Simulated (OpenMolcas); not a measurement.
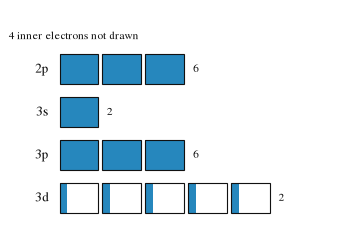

The outer shells of the leading configuration of the lowest level: a box for each of the 2l + 1 orbitals, shaded by the share of the shell that is filled, with the electron count at the right.

# Multiconfigurational calculation for Ti²⁺

- system: Ti²⁺, among 6 point charges of −1 e at 1.69 Å, octahedron (Oh), whose field is part of the energies.
- method: state-averaged CASSCF, active space 2 electrons in the shell 3d, basis ANO-RCC-VDZP, DKH2 scalar Hamiltonian, spin-orbit coupling by RASSI with atomic mean-field integrals (OpenMolcas)

**Input file**
```
&GATEWAY
Coord
1

Ti 0.0 0.0 0.0
Basis=ANO-RCC-VDZP
Group=XYZ
NoMove
AngMom=0.0 0.0 0.0
AMFI
XField
3 Angstrom 0
1.690000 0.000000 0.000000 -1.000000
0.000000 1.690000 0.000000 -1.000000
0.000000 0.000000 1.690000 -1.000000
&SEWARD
&RASSCF
FileOrb=start.orb
Symmetry=1
Spin=3
nActEl=2 0 0
Inactive=3 6
Ras2=5 0
CIRoot=10 10 1
SDav=10
CIMx=300
Iter=120 100
PrWF=0.3
OrbListing=Nothing
MaxOrb=0
>>> COPY $Project.JobIph JOB001
&RASSCF
FileOrb=start.orb
Symmetry=1
Spin=1
nActEl=2 0 0
Inactive=3 6
Ras2=5 0
CIRoot=15 15 1
SDav=15
CIMx=300
Iter=120 100
PrWF=0.3
OrbListing=Nothing
MaxOrb=0
>>> COPY $Project.JobIph JOB002
&RASSI
NrOfJobIphs=2 10 15
1 2 3 4 5 6 7 8 9 10
1 2 3 4 5 6 7 8 9 10 11 12 13 14 15
IphNames
JOB001
JOB002
EJob
SpinOrbit
DIPRint=1.0
SOCoupling=1000.0
Subsets=2
Property=9
'ANGMOM' 1 'ANGMOM' 2 'ANGMOM' 3 'MLTPL  1' 1 'MLTPL  1' 2 'MLTPL  1' 3
'AMFI' 1 'AMFI' 2 'AMFI' 3
SOProperty=3
'ANGMOM' 1 'ANGMOM' 2 'ANGMOM' 3
```

The file start.orb holds starting orbitals from an earlier step. A driver script formed the levels outside the program, from RASSI's spin-orbit matrix and the active-space energies, averaged over the components of each term or state.

Hardware: 1 thread of Arm Neoverse V1, 24 GiB of memory available, shared host.

Command:
```bash
OMP_NUM_THREADS=1 MOLCAS_MEM=1689 MOLCAS_PROJECT=a pymolcas a.inp > a.log  # once for each step of the input, in one work folder
```

**Output (extracts)**
```
--- SEWARD ---
Basis set label: TI.ANO-RCC...5S4P2D1F.

      Electronic valence basis set:
      ------------------
      Associated Effective Charge  22.000000 au
      Associated Actual Charge     22.000000 au
      Nuclear Model: Point charge

      Shell  nPrim  nBasis  Cartesian Spherical Contaminant
         s      21       5        X
         p      15       4        X
         d      10       2                 X
         f       6       1                 X
                  Relativistic Douglas-Kroll-Hess integrals:
                    - DKH order of Hamiltonian: 2
                    - DKH order of Properties : 0
                  Atomic mean-field integrals
--- RASSCF ---
Wave function specifications:
      -----------------------------

      Number of closed shell electrons          18
      Number of electrons in active shells       2
      Max number of holes in RAS1 space          0
      Max nr of electrons in RAS3 space          0
      Number of inactive orbitals                9
      Number of active orbitals                  5
      Number of secondary orbitals              20
      Spin quantum number                      1.0
      State symmetry                             1
Orbital specifications:
      -----------------------

      Symmetry species                           1   2
                                                ag  au
      Frozen orbitals                            0   0
      Inactive orbitals                          3   6
      Active orbitals                            5   0
      RAS1 orbitals                              0   0
      RAS2 orbitals                              5   0
      RAS3 orbitals                              0   0
      Secondary orbitals                         7  13
      Deleted orbitals                           0   0
      Number of basis functions                 15  19
      Number of CSFs                            10
      Number of root(s) required                10
      Iter CI   SX   CI       RASSCF       Energy    max ROT     max BLB   max BLB  Level Ln srch  Step   QN
          iter iter root      energy       change     param      element    value   shift minimum  type update
 Nr of preliminary CI iterations:   1
        1   1    6    0  -855.81574695    0.00E+00  -6.03E-02    4  10 2 -5.53E-02*  0.70   0.00    SX    NO
        2   1    5    0  -855.82338866   -7.64E-03*  2.32E-02    8  15 1  1.20E-02*  0.72   0.00    SX    NO
        3   1    5    0  -855.82472039   -1.33E-03* -1.31E-02    8  15 1  6.73E-03*  0.72   0.00    SX    NO
        4   1    5    0  -855.82510953   -3.89E-04* -6.99E-03    6  13 1  3.59E-03*  0.73   0.00    SX    NO
        5   1    4    0  -855.82522705   -1.18E-04* -8.32E-03    6  13 1  1.93E-03*  0.73   2.23    LS   YES
        6   1    4    0  -855.82527821   -5.12E-05*  4.61E-04    6  12 2 -4.83E-04*  0.73   1.03    QN   YES
        7   1    4    0  -855.82527875   -5.40E-07*  3.04E-04    5  11 2 -2.06E-04*  0.73   1.66    LS   YES
        8   1    4    0  -855.82527885   -1.01E-07*  2.15E-04    6  16 2  8.39E-05   0.73   1.00    QN   YES
        9   1    4    0  -855.82527889   -4.14E-08*  6.43E-05    6  16 2  4.84E-05   0.73   1.33    QN   YES
       10   1    3    0  -855.82527890   -5.24E-09   8.92E-06    6   9 2  1.52E-05   0.73   1.15    QN   YES
      Convergence after 10 iterations
       11   1    3    0  -855.82527890   -3.12E-10   8.92E-06    4   7 2  3.64E-06   0.73   1.15    QN   YES
      Natural orbitals and occupation numbers for root  1
      sym 1:   0.048115   0.951885  -0.000000   0.951885   0.048115
      Natural orbitals and occupation numbers for root  2
      sym 1:   0.019667   0.980333   0.019667   0.980333   0.000000
      Natural orbitals and occupation numbers for root  3
      sym 1:   0.980333   0.019667  -0.000000   0.980333   0.019667
::    RASSCF root number  1 Total energy:   -855.88182841
::    RASSCF root number  2 Total energy:   -855.88182841
::    RASSCF root number  3 Total energy:   -855.88182841
::    RASSCF root number  4 Total energy:   -855.83122091
::    RASSCF root number  5 Total energy:   -855.83122091
::    RASSCF root number  6 Total energy:   -855.83122091
::    RASSCF root number  7 Total energy:   -855.78149799
::    RASSCF root number  8 Total energy:   -855.78149799
::    RASSCF root number  9 Total energy:   -855.78149799
::    RASSCF root number 10 Total energy:   -855.76914702
--- RASSCF ---
Wave function specifications:
      -----------------------------

      Number of closed shell electrons          18
      Number of electrons in active shells       2
      Max number of holes in RAS1 space          0
      Max nr of electrons in RAS3 space          0
      Number of inactive orbitals                9
      Number of active orbitals                  5
      Number of secondary orbitals              20
      Spin quantum number                      0.0
      State symmetry                             1
Orbital specifications:
      -----------------------

      Symmetry species                           1   2
                                                ag  au
      Frozen orbitals                            0   0
      Inactive orbitals                          3   6
      Active orbitals                            5   0
      RAS1 orbitals                              0   0
      RAS2 orbitals                              5   0
      RAS3 orbitals                              0   0
      Secondary orbitals                         7  13
      Deleted orbitals                           0   0
      Number of basis functions                 15  19
      Number of CSFs                            15
      Number of root(s) required                15
      Iter CI   SX   CI       RASSCF       Energy    max ROT     max BLB   max BLB  Level Ln srch  Step   QN
          iter iter root      energy       change     param      element    value   shift minimum  type update
 Nr of preliminary CI iterations:   1
        1   1    4    0  -855.77127870    0.00E+00  -1.54E-02    8  15 1 -8.00E-03*  0.72   0.00    SX    NO
        2   1    5    0  -855.77197697   -6.98E-04*  6.42E-03    4  12 2 -7.28E-03*  0.71   0.00    SX    NO
        3   1    5    0  -855.77213743   -1.60E-04* -3.38E-03    4  12 2 -3.17E-03*  0.71   0.00    SX    NO
        4   1    5    0  -855.77218085   -4.34E-05* -1.73E-03    4  12 2 -1.62E-03*  0.70   0.00    SX    NO
        5   1    4    0  -855.77219271   -1.19E-05* -1.89E-03    4  12 2 -8.22E-04*  0.70   2.10    LS   YES
        6   1    4    0  -855.77219719   -4.47E-06* -2.00E-05    4   9 2  9.19E-05   0.70   1.01    QN   YES
        7   1    4    0  -855.77219720   -1.04E-08*  2.07E-05    4   9 2  3.38E-05   0.70   1.61    QN   YES
        8   1    3    0  -855.77219720   -1.97E-09   2.91E-06    4  12 2 -1.66E-06   0.70   1.02    QN   YES
      Convergence after  8 iterations
        9   1    3    0  -855.77219720   -2.74E-11   2.91E-06    4  12 2 -1.07E-06   0.70   1.02    QN   YES
      Natural orbitals and occupation numbers for root  1
      sym 1:   0.000002   0.938476   0.036129   1.000706   0.024688
      Natural orbitals and occupation numbers for root  2
      sym 1:   0.005079   1.212233   0.626889   0.155604   0.000194
      Natural orbitals and occupation numbers for root  3
      sym 1:   1.276984   0.413990   0.001523   0.306710   0.000794
::    RASSCF root number  1 Total energy:   -855.83356845
::    RASSCF root number  2 Total energy:   -855.83356845
::    RASSCF root number  3 Total energy:   -855.83356845
::    RASSCF root number  4 Total energy:   -855.83236832
::    RASSCF root number  5 Total energy:   -855.83236832
::    RASSCF root number  6 Total energy:   -855.78268983
::    RASSCF root number  7 Total energy:   -855.77205632
::    RASSCF root number  8 Total energy:   -855.77205632
::    RASSCF root number  9 Total energy:   -855.77205632
::    RASSCF root number 10 Total energy:   -855.75991754
::    RASSCF root number 11 Total energy:   -855.75991754
::    RASSCF root number 12 Total energy:   -855.75991754
::    RASSCF root number 13 Total energy:   -855.70578551
::    RASSCF root number 14 Total energy:   -855.70578551
::    RASSCF root number 15 Total energy:   -855.62733355
--- RASSI ---
SPIN-FREE ENERGIES:
  (Shifted by EMIN (a.u.) =       -855.8818284076)

 SF State       Relative EMIN(au)   Rel lowest level(eV)    D:o, cm**(-1)      L_eff

     1             0.0000000000        0.0000000000              0.0000         2.9
     2             0.0000000000        0.0000000000              0.0000         2.9
     3             0.0000000000        0.0000000000              0.0000         2.9
    11             0.0482599623        1.3132204749          10591.8374         2.9
    12             0.0482599623        1.3132204749          10591.8374         2.9
    13             0.0482599623        1.3132204749          10591.8374         2.9
    14             0.0494600855        1.3458774903          10855.2340         3.1
    15             0.0494600855        1.3458774903          10855.2340         3.1
     4             0.0506074938        1.3771000604          11107.0610         3.0
     5             0.0506074938        1.3771000604          11107.0610         3.0
     6             0.0506074938        1.3771000604          11107.0610         3.0
    16             0.0991385773        2.6976981194          21758.4027         3.3
     9             0.1003304150        2.7301296758          22019.9809         1.2
     7             0.1003304150        2.7301296758          22019.9809         1.2
     8             0.1003304150        2.7301296758          22019.9809         1.2
    17             0.1097720848        2.9870505984          24092.1878         3.4
    18             0.1097720848        2.9870505984          24092.1878         3.4
    19             0.1097720848        2.9870505984          24092.1878         3.4
    10             0.1126813906        3.0662168435          24730.7067         3.0
    20             0.1219108685        3.3173637309          26756.3429         4.0
    21             0.1219108685        3.3173637309          26756.3429         4.0
    22             0.1219108685        3.3173637309          26756.3429         4.0
    23             0.1760428950        4.7903712122          38636.9495         3.2
    24             0.1760428950        4.7903712122          38636.9495         3.2
    25             0.2544948609        6.9251579572          55855.1658         1.8
     Dipole printing threshold changed to   1.00000000E+00
Eigenvalues of complex Hamiltonian:
   -----------------------------------
  (Shifted by EMIN (a.u.) =       -855.8818284076)

 SO State       Relative EMIN(au)   Rel lowest level(eV)    D:o, cm**(-1)     J-value

     1            -0.0003497884        0.0000000000              0.0000         2.1
     2            -0.0003497884        0.0000000000              0.0000         2.2
     3            -0.0003401746        0.0002616052              2.1100         2.1
     4            -0.0003401746        0.0002616052              2.1100         2.2
     5            -0.0003401746        0.0002616052              2.1100         2.2
     6             0.0003240601        0.0183363505            147.8926         2.2
     7             0.0003240601        0.0183363505            147.8926         3.1
     8             0.0003240601        0.0183363505            147.8926         3.1
     9             0.0006570453        0.0273973403            220.9745         3.1
    10             0.0480812592        1.3178759428          10629.3863         2.3
    11             0.0480812592        1.3178759428          10629.3863         2.3
    12             0.0480812592        1.3178759428          10629.3863         2.3
    13             0.0494527206        1.3551953071          10930.3873         2.4
    14             0.0494527206        1.3551953071          10930.3873         2.5
    15             0.0503737272        1.3802571753          11132.5249         2.3
    16             0.0506623246        1.3881103089          11195.8647         2.4
    17             0.0506623246        1.3881103089          11195.8647         2.4
    18             0.0506623246        1.3881103089          11195.8647         2.5
    19             0.0507278661        1.3898937849          11210.2494         2.8
    20             0.0507278661        1.3898937849          11210.2494         2.8
    21             0.0507278661        1.3898937849          11210.2494         2.5
    22             0.0507374486        1.3901545378          11212.3525         2.5
    23             0.0507374486        1.3901545378          11212.3525         2.9
    24             0.0988900791        2.7004543641          21780.6333         2.4
    25             0.1001170894        2.7338430159          22049.9310         0.9
    26             0.1001170894        2.7338430159          22049.9310         0.9
    27             0.1001170894        2.7338430159          22049.9310         1.1
    28             0.1001475786        2.7346726700          22056.6226         1.2
    29             0.1005381742        2.7453013187          22142.3484         1.1
    30             0.1005381742        2.7453013187          22142.3484         1.8
    31             0.1005381742        2.7453013187          22142.3484         1.8
    32             0.1005503753        2.7456333265          22145.0262         2.0
    33             0.1005503753        2.7456333265          22145.0262         1.1
    34             0.1096994834        2.9945932418          24153.0234         2.8
    35             0.1096994834        2.9945932418          24153.0234         2.6
    36             0.1096994834        2.9945932418          24153.0234         2.6
    37             0.1127765131        3.0783234849          24828.3533         2.5
    38             0.1127765131        3.0783234849          24828.3533         2.7
    39             0.1127765131        3.0783234849          24828.3533         2.5
    40             0.1219135283        3.3269543353          26833.6964         3.7
    41             0.1219135283        3.3269543353          26833.6964         3.7
Weights of the five most important spin-orbit-free states for each spin-orbit state.

 SO State  Total energy (au)           Spin-free states, spin, and weights
 -------------------------------------------------------------------------------------------------------
    1        -0.000350       3 1.0  0.4690    2 1.0  0.3817    1 1.0  0.1489    6 1.0  0.0001    5 1.0  0.0001
    2        -0.000350       1 1.0  0.5175    2 1.0  0.2847    3 1.0  0.1974    4 1.0  0.0001    5 1.0  0.0001
    3        -0.000340       2 1.0  0.4962    3 1.0  0.4961    1 1.0  0.0076    4 1.0  0.0000    5 1.0  0.0000
    4        -0.000340       1 1.0  0.4924    2 1.0  0.2985    3 1.0  0.2089    6 1.0  0.0000    5 1.0  0.0000
    5        -0.000340       1 1.0  0.4998    3 1.0  0.2949    2 1.0  0.2051    6 1.0  0.0000    4 1.0  0.0000
    6         0.000324       3 1.0  0.4923    2 1.0  0.4884    1 1.0  0.0192    4 1.0  0.0000    5 1.0  0.0000
    7         0.000324       3 1.0  0.4993    1 1.0  0.4889    2 1.0  0.0117    4 1.0  0.0000    6 1.0  0.0000
    8         0.000324       2 1.0  0.4998    1 1.0  0.4918    3 1.0  0.0083    5 1.0  0.0000    6 1.0  0.0000
    9         0.000657       1 1.0  0.3333    2 1.0  0.3333    3 1.0  0.3333   16 0.0  0.0000    7 1.0  0.0000
   10         0.048081      13 0.0  0.9313    5 1.0  0.0332    6 1.0  0.0223    4 1.0  0.0127   12 0.0  0.0003
   11         0.048081      12 0.0  0.9313    5 1.0  0.0332    4 1.0  0.0231    6 1.0  0.0119   13 0.0  0.0003
   12         0.048081      11 0.0  0.9315    6 1.0  0.0341    4 1.0  0.0323    5 1.0  0.0018    1 1.0  0.0000
```

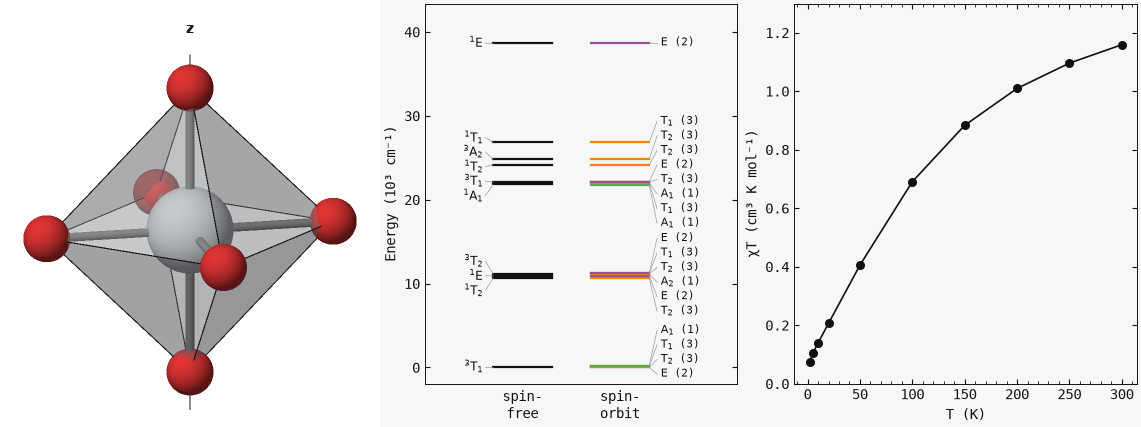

Ti²⁺ (3d²) among 6 point charges of −1 e at 1.69 Å, arranged as: octahedron (Oh), with its levels and susceptibility. Labels give the representation in O, Td, D4 or D3 as the site allows (double group for half-integer spin) where it could be assigned and, in brackets, the degeneracy; spin-free states, where drawn, share the zero of the spin-orbit levels. Powder susceptibility by Van Vleck's formula. The ground level is E, doubly degenerate, 100 % from states of spin multiplicity 3. Its principal g values are all close to zero. The next level lies at 2.1 cm⁻¹ (T₂). The lowest spin-free state is ³T₁, from the free-ion F term; of the same spin there follow at 11,100 cm⁻¹ (³T₂), 22,000 cm⁻¹ (³T₁) and 24,700 cm⁻¹ (³A₂) above it. χT is 0.0749 cm³ K mol⁻¹ at 2 K and 1.16 at 300 K, an effective moment of 3.04 μB.

**Summary**

- outcome: converged
- energy of the lowest spin-free term: −855.88183 hartree
- energy of the lowest spin-orbit level: −855.88218 hartree
- largest spread among components of a term: 0.0 cm⁻¹
- wall time: 5.5 s

**Remarks**

Without dynamic correlation the splittings between terms come out too large, often by 20 to 50 %. To bear in mind: point charges lack covalency, field too small at true ligand charges.
